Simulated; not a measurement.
**Geometry relaxation of Ti16SiH4 (part 1 of 6)**

- system: Ti16SiH4 (slab, 21 atoms in the cell)
- method: DFT PBE+D3(BJ), scalar-relativistic, plane waves, PAW, no spin polarisation

The structure derives from an entry of the Crystallography Open Database. The input holds or restrains some coordinates. Forces given for the steps count only the free coordinates. It belongs to a series of runs on one base structure; here: 1 SiH4 a cell, flat, over a hollow Ti-Ti-Ti site.

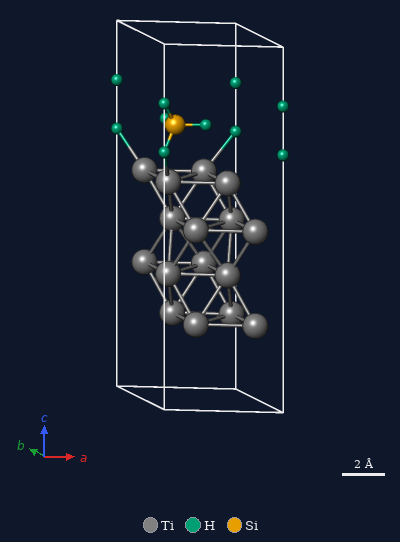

*The structure as given in the input (ball-and-stick view of the cell of the calculation, with the vacuum cut short, seen slightly off an axis). An atom can appear more than once, as a periodic image.*

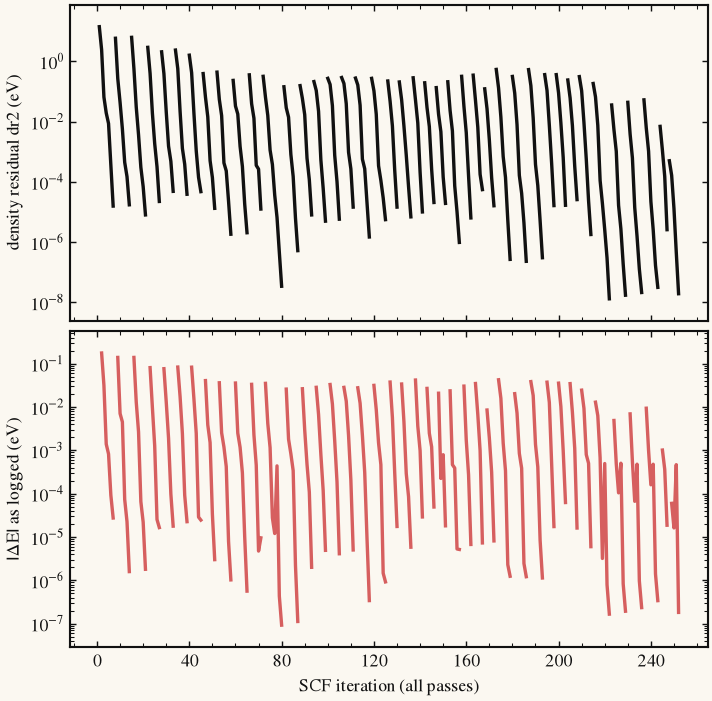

*Convergence of the self-consistent field: density residual dr2 and size of the energy change against the SCF iteration. The dotted lines part the SCF passes of the relaxation: geometry steps, rejected trials and re-solves on a re-selected basis.*

The 41 passes take 4 to 9 iterations each, 252 in all.

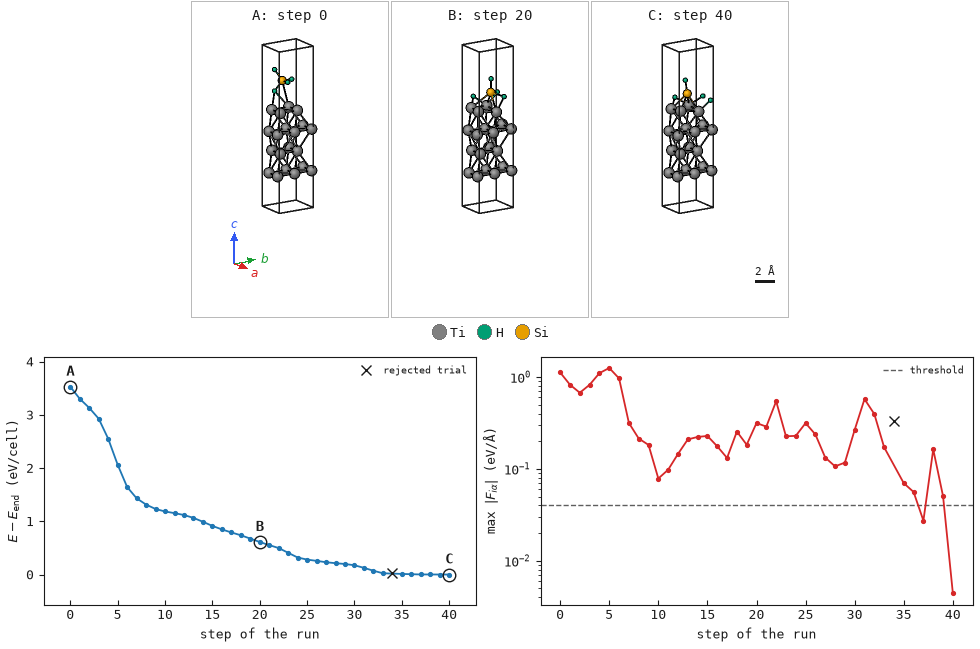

*Frames of the restrained relaxation (ball-and-stick view of the cell of the calculation, with the vacuum cut short (origin shifted), seen slightly off an axis) above the curves, on which the letters mark them (the first geometry is step 0 here and step 1 in the log).*

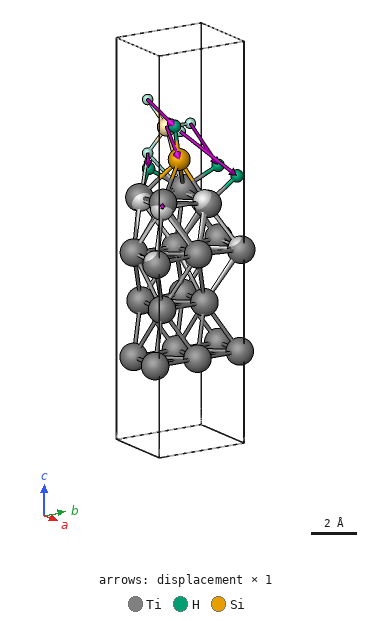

*Start (faint) and end (solid) with the displacements as pink arrows, at true length (ball-and-stick view of the cell of the calculation, with the vacuum cut short (origin shifted), seen slightly off an axis).*

Over 40 geometry steps the energy falls by 3.527 eV per cell of the calculation. The largest force component goes from 1.1 to 0.0044 eV/Å. The line search rejected the trial step at point 34 (counted from 0) and went back. The largest move is that of H17, 3.21 Å. By element the largest moves are H 3.21 Å, Si 2.25 Å, Ti 0.28 Å. The cell stays as it was. Among the contacts that change: Ti14–H17 5.096 → 1.912 Å, Ti16–H17 4.514 → 1.994 Å, Ti16–Si18 5.181 → 2.848 Å, Si18–H19 1.480 → 3.784 Å. New bonds form: Ti13–H19 (3.08 → 1.95 Å), Ti13–H20 (2.48 → 1.87 Å), Ti14–H17 (5.10 → 1.91 Å), Ti14–H19 (3.90 → 1.92 Å). Bonds break: H17–Si18 (1.48 → 2.72 Å), Si18–H19 (1.48 → 3.78 Å), Si18–H20 (1.48 → 2.58 Å). Among the angles that change: Ti13–Si18–H21 150.9° → 120.9°, Ti13–H20–Ti16 71.1° → 99.6°, Ti13–H20–Ti14 71.1° → 94.7°. (Atoms are counted from 1 in the order of the input.)

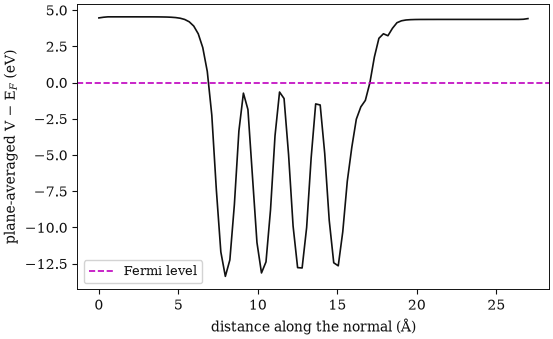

*Plane average of the electrostatic potential energy of an electron across the cell, from the Fermi level.*

The vacuum level lies 4.36 eV above the Fermi level on the upper side and 4.54 eV on the lower.

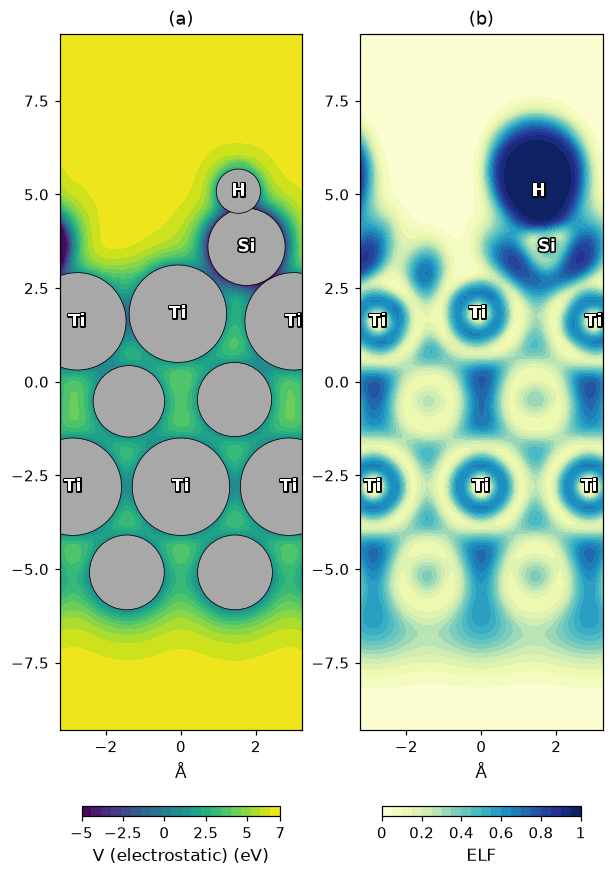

*(a) electrostatic potential (local pseudopotential plus Hartree) felt by an electron; (b) ELF on the (11̄0) plane of the calculation cell, a cut from vacuum to vacuum. Grey discs, where drawn, cover atomic cores.*

Si–H (1.50 Å): the ELF climbs to about 1 towards the hydrogen, as it does in any bond to H; a covalent bond by its length. Ti–Si (2.36 Å): the ELF is about 0.40 at the midpoint. The strong features right at Ti lie inside the PAW spheres (semicore, d or f shells) and say nothing about bonding. Core electrons are frozen (PAW), so the fields are smoothed inside the atomic spheres.

The input that produced these results follows, with the program's output.

The input
```yaml
crystal:
  lattice:
    - [5.7729299511, 0.0, 0.0]
    - [-2.8864649755, 4.9995039919, 0.0]
    - [0.0, 0.0, 27.2699234734]
  atoms:
    - { symbol: Ti, position: [0.3333333333, 0.1666666667, 0.2933634928] }
    - { symbol: Ti, position: [0.3333333333, 0.6666666667, 0.2933634928] }
    - { symbol: Ti, position: [0.8333333333, 0.1666666667, 0.2933634928] }
    - { symbol: Ti, position: [0.8333333333, 0.6666666667, 0.2933634928] }
    - { symbol: Ti, position: [0.1666666667, 0.3333333333, 0.3772302906] }
    - { symbol: Ti, position: [0.1666666667, 0.8333333333, 0.3772302906] }
    - { symbol: Ti, position: [0.6666666667, 0.3333333333, 0.3772302906] }
    - { symbol: Ti, position: [0.6666666667, 0.8333333333, 0.3772302906] }
    - { symbol: Ti, position: [0.3333333333, 0.1666666667, 0.4642262087] }
    - { symbol: Ti, position: [0.3333333333, 0.6666666667, 0.4642262087] }
    - { symbol: Ti, position: [0.8333333333, 0.1666666667, 0.4642262087] }
    - { symbol: Ti, position: [0.8333333333, 0.6666666667, 0.4642262087] }
    - { symbol: Ti, position: [0.1666666667, 0.3333333333, 0.5439792623] }
    - { symbol: Ti, position: [0.1666666667, 0.8333333333, 0.5439792623] }
    - { symbol: Ti, position: [0.6666666667, 0.3333333333, 0.5439792623] }
    - { symbol: Ti, position: [0.6666666667, 0.8333333333, 0.5439792623] }
    - { symbol: H, position: [0.4188673372, 0.1735299709, 0.6556187395] }
    - { symbol: Si, position: [0.1504735957, 0.1474634983, 0.6556187395] }
    - { symbol: H, position: [0.1760131188, 0.4156507905, 0.6556187395] }
    - { symbol: H, position: [0.0, 0.0, 0.6114528657] }
    - { symbol: H, position: [0.0, 0.0, 0.6997846134] }
basis:
  ecutwfc: 420
kpoints:
  mp_grid: { grid: [4, 4, 1] }
hamiltonian:
  xc: pbe
  dispersion: d3bj
scf:
  occupations: { method: gaussian, width: 0.1 }
output:
  forces: true
  eigenvalues: true
  write_density: true
  write_potential: true
  elf: true
  volumetric_format: npy
relax:
  adjacent_minimum: "off"
  f_tol: 0.04
  max_steps: 100
  constraints: [{ sites: [0, 1, 2, 3, 4, 5, 6, 7] }]
efield:
  axis: 3
  dipole_correction: true
  ramp_width: 0.04
```

Launched with:
```bash
dft run input.yaml --threads 4 --pin off --max-ram 10240MiB --backend cpu --events-out ev --progress --plain --runs-dir out
```

What the program printed
```
Engine: dft, aarch64-unknown-linux-gnu
Pseudopotentials: kind: paw
Pseudopotential: Ti, paw, valence charge 12, recommended cutoff 420 eV (normal), Ti.paw
Pseudopotential: H, paw, valence charge 1, recommended cutoff 420 eV (normal), H.paw
Pseudopotential: Si, paw, valence charge 4, recommended cutoff 420 eV (normal), Si.paw
Functional definition: PBE
  parameter kappa = 0.804
  parameter beta = 0.06672455060314922
  exchange = pbe_x(kappa = kappa, mu = beta*pi^2/3)
  correlation = pbe_c(beta = beta)
Crystal: 21 atoms, lattice volume = 787.059 Å³
Basis set: ecut = 420 eV, 15511 PW (Γ), exchange–correlation on 80×80×384 points (8 copies of the dense FFT grid, shifted against one another)
Bands: 121, of which v1, the nominal top of the filled ones, is band 100 counted from 1 (99 counted from 0)
Symmetry: 1 space group operations
Space group: P1 (ITA 1), of the structure as read, at distance tolerance 9.2e-5 Å
k-points: 10 of 16 (time reversal used)
Non-local potential: Ti, projectors of the file, l = 0: 3, l = 1: 2, l = 2: 3, l = 3: 1
Non-local potential: H, projectors of the file, l = 0: 2, l = 1: 1
Non-local potential: Si, projectors of the file, l = 0: 2, l = 1: 2, l = 2: 2
PAW form: soft (Blöchl's): semilocal exchange-correlation on the pseudo side does not see the compensation charge
PAW one-centre angular grid: Ti, 590 points (default); XC on 64 Gauss nodes
PAW one-centre angular grid: H, 110 points (default); XC on 64 Gauss nodes
PAW one-centre angular grid: Si, 110 points (default); XC on 64 Gauss nodes
Initial density: superposition of atomic densities (neutral atoms: chi_scale 0, normalization atom), corrected by the library's trained network
Initial wavefunctions: pseudopotential atomic-orbital guess
Functional: x = pbe(κ = 0.804, μ = 0.2195149727645171), c = pbe(β = 0.06672455060314922)
SCF iter   1: F=—  HF=-40694.666026 eV  |F-HF|=—  |Δ(HF+E_count)|=         —  Δρ=1.05e-2  dr2=1.42e1  ethr=1.77e-3  p=0.021 e·Å  D=4.94e-3 V/Å  ΔV_dip=-0.13 eV  dr2_dipole=5.20e0  V_vac-E_F(+/−)=4.00/4.14 eV  ⟨swp⟩=9.0  Hψ=5846  notcnv=0
efield: sawtooth ramp at fractional position 0.9766 (placed from the atoms, in the widest stretch of the axis that holds none; the zero of the levels goes with the place), width 0.0400; the density the first Hamiltonian is built on has a dipole p = 0.021 e·Å; the dipole correction subtracts the counter field D = 4.94e-3 V/Å, which shifts the + side's vacuum level by -0.13 eV against the − side's; the planar-averaged density in the ramp window peaks in size at 8.7e-5 e/Å³
preconditioner: auto → LDOS  [metal: Δε(μ)=0.028 eV  Ē_g=2.748 eV  σ=0.100 eV  W_gap=0.16  n_scr=108 (ndim 8)  ℏωp=11.2 eV  f_vac=0.537  D(μ)=25.61/eV (n_scr^D=188)  β→1.0]
SCF iter   2: F=—  HF=-40694.488905 eV  |F-HF|=—  |Δ(HF+E_count)|=   1.77e-1  Δρ=5.99e-3  dr2=2.43e0  ethr=1.77e-3  p=0.149 e·Å  D=3.43e-2 V/Å  ΔV_dip=-0.94 eV  dr2_dipole=4.95e-1  V_vac-E_F(+/−)=3.60/4.54 eV  ⟨swp⟩=2.5  Hψ=1537  notcnv=0  defer=35
SCF iter   3: F=—  HF=-40694.457266 eV  |F-HF|=—  |Δ(HF+E_count)|=   3.16e-2  Δρ=1.07e-3  dr2=6.52e-2  ethr=1.21e-3  p=0.138 e·Å  D=3.17e-2 V/Å  ΔV_dip=-0.87 eV  dr2_dipole=3.35e-2  V_vac-E_F(+/−)=3.63/4.49 eV  ⟨swp⟩=2.0  Hψ=1297  notcnv=0  defer=35
SCF iter   4: F=—  HF=-40694.455866 eV  |F-HF|=—  |Δ(HF+E_count)|=   1.40e-3  Δρ=6.10e-4  dr2=1.94e-2  ethr=3.26e-5  p=0.161 e·Å  D=3.70e-2 V/Å  ΔV_dip=-1.01 eV  dr2_dipole=2.50e-3  V_vac-E_F(+/−)=3.52/4.53 eV  ⟨swp⟩=2.6  Hψ=1559  notcnv=0  defer=35
SCF iter   5: F=—  HF=-40694.456695 eV  |F-HF|=—  |Δ(HF+E_count)|=   8.29e-4  Δρ=4.34e-4  dr2=8.68e-3  ethr=9.69e-6  p=0.167 e·Å  D=3.85e-2 V/Å  ΔV_dip=-1.05 eV  dr2_dipole=7.82e-4  V_vac-E_F(+/−)=3.49/4.54 eV  ⟨swp⟩=1.7  Hψ=1410  notcnv=0  defer=28
SCF iter   6: F=—  HF=-40694.456602 eV  |F-HF|=—  |Δ(HF+E_count)|=   9.26e-5  Δρ=9.18e-5  dr2=3.64e-4  ethr=4.34e-6  p=0.172 e·Å  D=3.96e-2 V/Å  ΔV_dip=-1.08 eV  dr2_dipole=2.74e-5  V_vac-E_F(+/−)=3.47/4.55 eV  ⟨swp⟩=2.0  Hψ=1377  notcnv=0  defer=28
SCF iter   7: F=-40694.456630 eV  HF=-40694.456630 eV  |F-HF|=2.43e-7  |Δ(HF+E_count)|=   2.76e-5  Δρ=3.82e-5  dr2=1.58e-5  ethr=2.00e-8  p=0.174 e·Å  D=3.99e-2 V/Å  ΔV_dip=-1.09 eV  dr2_dipole=3.11e-7  V_vac-E_F(+/−)=3.46/4.55 eV  ⟨swp⟩=31.4  Hψ=13901  notcnv=0
SCF 1 converged in 7 iterations: F = -40694.456630 eV  dr2 = 1.58e-5
  Residual-converged pass: ⟨swp⟩=1.0  Hψ=1250  notcnv=0  max |occ|·‖R‖ = 7.1e-9 eV (tolerance 1.0e-8 eV)  dr2=1.58e-5  dr2_onsite=6.88e-7  max |Δocc| = 4.6e-11
  greatest PAW one-centre occupation: 0.999 electrons in one spin orbital (limit 2), on the Ti atom at site 7 (counted from 0), in its partial waves of l = 0
relax step   1: F+E_penalty+E_count = -40694.45662986 eV  Δ(F+E_penalty+E_count) = +0.000e0 eV  max|allowed force component| = 1.121e0 eV/Å  Δτ_max = 0.0000 Å  (7 SCF iters, dr2 threshold 4.00e-5 eV, accepted)
Initial density: handed on by an earlier stage of this run
Initial wavefunctions: those handed on with the density
iter 1 solved again at ethr=2.84e-3 eV; its pass at ethr=3.10e-3 eV (dr2=5.69e0 eV) is discarded
SCF iter   1: F=—  HF=-40694.834202 eV  |F-HF|=—  |Δ(HF+E_count)|=         —  Δρ=9.95e-3  dr2=5.87e0  ethr=2.84e-3  p=0.174 e·Å  D=3.99e-2 V/Å  ΔV_dip=-1.09 eV  dr2_dipole=1.61e0  V_vac-E_F(+/−)=3.48/4.57 eV  ⟨swp⟩=1.0  Hψ=3833  notcnv=0  defer=13
efield: sawtooth ramp at fractional position 0.9766 (handed on by an earlier solve), width 0.0400; the density the first Hamiltonian is built on has a dipole p = 0.174 e·Å; the dipole correction subtracts the counter field D = 3.99e-2 V/Å, which shifts the + side's vacuum level by -1.09 eV against the − side's; the planar-averaged density in the ramp window peaks in size at 3.8e-6 e/Å³
preconditioner: auto → LDOS  [metal: Δε(μ)=0.011 eV  Ē_g=2.784 eV  σ=0.100 eV  W_gap=0.06  n_scr=108 (ndim 8)  ℏωp=11.2 eV  f_vac=0.539  D(μ)=28.83/eV (n_scr^D=232)  β→1.0]
SCF iter   2: F=—  HF=-40694.694631 eV  |F-HF|=—  |Δ(HF+E_count)|=   1.40e-1  Δρ=2.95e-3  dr2=2.68e-1  ethr=2.84e-3  p=0.169 e·Å  D=3.88e-2 V/Å  ΔV_dip=-1.06 eV  dr2_dipole=3.16e-2  V_vac-E_F(+/−)=3.48/4.54 eV  ⟨swp⟩=2.0  Hψ=1571  notcnv=0  defer=13
SCF iter   3: F=—  HF=-40694.687541 eV  |F-HF|=—  |Δ(HF+E_count)|=   7.09e-3  Δρ=1.32e-3  dr2=4.33e-2  ethr=1.34e-4  p=0.170 e·Å  D=3.91e-2 V/Å  ΔV_dip=-1.07 eV  dr2_dipole=1.70e-4  V_vac-E_F(+/−)=3.48/4.54 eV  ⟨swp⟩=2.2  Hψ=1820  notcnv=0  defer=22
SCF iter   4: F=—  HF=-40694.683003 eV  |F-HF|=—  |Δ(HF+E_count)|=   4.54e-3  Δρ=3.58e-4  dr2=5.71e-3  ethr=2.17e-5  p=0.170 e·Å  D=3.90e-2 V/Å  ΔV_dip=-1.06 eV  dr2_dipole=1.08e-3  V_vac-E_F(+/−)=3.48/4.54 eV  ⟨swp⟩=2.6  Hψ=1696  notcnv=0  defer=28
SCF iter   5: F=—  HF=-40694.683077 eV  |F-HF|=—  |Δ(HF+E_count)|=   7.39e-5  Δρ=1.41e-4  dr2=4.47e-4  ethr=2.86e-6  p=0.170 e·Å  D=3.91e-2 V/Å  ΔV_dip=-1.07 eV  dr2_dipole=1.04e-5  V_vac-E_F(+/−)=3.48/4.54 eV  ⟨swp⟩=2.0  Hψ=1595  notcnv=0  defer=26
SCF iter   6: F=—  HF=-40694.683100 eV  |F-HF|=—  |Δ(HF+E_count)|=   2.27e-5  Δρ=7.74e-5  dr2=1.50e-4  ethr=2.23e-7  p=0.171 e·Å  D=3.93e-2 V/Å  ΔV_dip=-1.07 eV  dr2_dipole=2.46e-6  V_vac-E_F(+/−)=3.47/4.54 eV  ⟨swp⟩=2.2  Hψ=1619  notcnv=0  defer=25
SCF iter   7: F=-40694.683085 eV  HF=-40694.683098 eV  |F-HF|=1.31e-5  |Δ(HF+E_count)|=   1.60e-6  Δρ=2.34e-5  dr2=1.74e-5  ethr=3.93e-8  p=0.171 e·Å  D=3.94e-2 V/Å  ΔV_dip=-1.07 eV  dr2_dipole=1.19e-6  V_vac-E_F(+/−)=3.47/4.54 eV  ⟨swp⟩=26.4  Hψ=12834  notcnv=0
SCF 2 converged in 7 iterations: F = -40694.683085 eV  dr2 = 1.74e-5
  Residual-converged pass: ⟨swp⟩=1.0  Hψ=1250  notcnv=0  max |occ|·‖R‖ = 7.0e-9 eV (tolerance 1.0e-8 eV)  dr2=1.74e-5  dr2_onsite=3.21e-7  max |Δocc| = 3.6e-11
  greatest PAW one-centre occupation: 0.999 electrons in one spin orbital (limit 2), on the Ti atom at site 9 (counted from 0), in its partial waves of l = 0
relax step   2: F+E_penalty+E_count = -40694.68308511 eV  Δ(F+E_penalty+E_count) = -2.265e-1 eV  max|allowed force component| = 8.251e-1 eV/Å  Δτ_max = 0.1949 Å  (7 SCF iters, dr2 threshold 7.86e-5 eV, accepted)
[... from here on the SCF iterations and repeated set-up lines of each step are left out, up to the last step ...]
SCF 3 converged in 7 iterations: F = -40694.853522 eV  dr2 = 8.04e-6
relax step   3: F+E_penalty+E_count = -40694.85352242 eV  Δ(F+E_penalty+E_count) = -1.704e-1 eV  max|allowed force component| = 6.748e-1 eV/Å  Δτ_max = 0.1950 Å  (7 SCF iters, dr2 threshold 4.25e-5 eV, accepted)
SCF 4 converged in 6 iterations: F = -40695.057097 eV  dr2 = 2.25e-5
relax step   4: F+E_penalty+E_count = -40695.05709668 eV  Δ(F+E_penalty+E_count) = -2.036e-1 eV  max|allowed force component| = 8.242e-1 eV/Å  Δτ_max = 0.1950 Å  (6 SCF iters, dr2 threshold 1.00e-4 eV, accepted)
SCF 5 converged in 6 iterations: F = -40695.433172 eV  dr2 = 4.87e-5
relax step   5: F+E_penalty+E_count = -40695.43317236 eV  Δ(F+E_penalty+E_count) = -3.761e-1 eV  max|allowed force component| = 1.103e0 eV/Å  Δτ_max = 0.1949 Å  (6 SCF iters, dr2 threshold 1.00e-4 eV, accepted)
SCF 6 converged in 6 iterations: F = -40695.920850 eV  dr2 = 3.90e-5
relax step   6: F+E_penalty+E_count = -40695.92085007 eV  Δ(F+E_penalty+E_count) = -4.877e-1 eV  max|allowed force component| = 1.255e0 eV/Å  Δτ_max = 0.1948 Å  (6 SCF iters, dr2 threshold 1.00e-4 eV, accepted)
SCF 7 converged in 6 iterations: F = -40696.340200 eV  dr2 = 4.76e-5
relax step   7: F+E_penalty+E_count = -40696.34019984 eV  Δ(F+E_penalty+E_count) = -4.193e-1 eV  max|allowed force component| = 9.667e-1 eV/Å  Δτ_max = 0.1959 Å  (6 SCF iters, dr2 threshold 1.00e-4 eV, accepted)
SCF 8 converged in 6 iterations: F = -40696.551613 eV  dr2 = 1.33e-5
relax step   8: F+E_penalty+E_count = -40696.55161306 eV  Δ(F+E_penalty+E_count) = -2.114e-1 eV  max|allowed force component| = 3.166e-1 eV/Å  Δτ_max = 0.1941 Å  (6 SCF iters, dr2 threshold 1.00e-4 eV, accepted)
SCF 9 converged in 7 iterations: F = -40696.670089 eV  dr2 = 1.84e-6
relax step   9: F+E_penalty+E_count = -40696.67008932 eV  Δ(F+E_penalty+E_count) = -1.185e-1 eV  max|allowed force component| = 2.144e-1 eV/Å  Δτ_max = 0.1969 Å  (7 SCF iters, dr2 threshold 1.07e-5 eV, accepted)
SCF 10 converged in 7 iterations: F = -40696.752813 eV  dr2 = 2.06e-6
relax step  10: F+E_penalty+E_count = -40696.75281285 eV  Δ(F+E_penalty+E_count) = -8.272e-2 eV  max|allowed force component| = 1.825e-1 eV/Å  Δτ_max = 0.1960 Å  (7 SCF iters, dr2 threshold 4.93e-6 eV, accepted)
SCF 11 converged in 6 iterations: F = -40696.799463 eV  dr2 = 1.26e-5
```

The PBE+D3(BJ) relaxation behind this (21 atoms in its input) took 26 min (wall time) on 4 threads of Arm Neoverse V1, with a peak memory of 2.5 GiB. The host was shared, so the time is rough. The program was a development build.
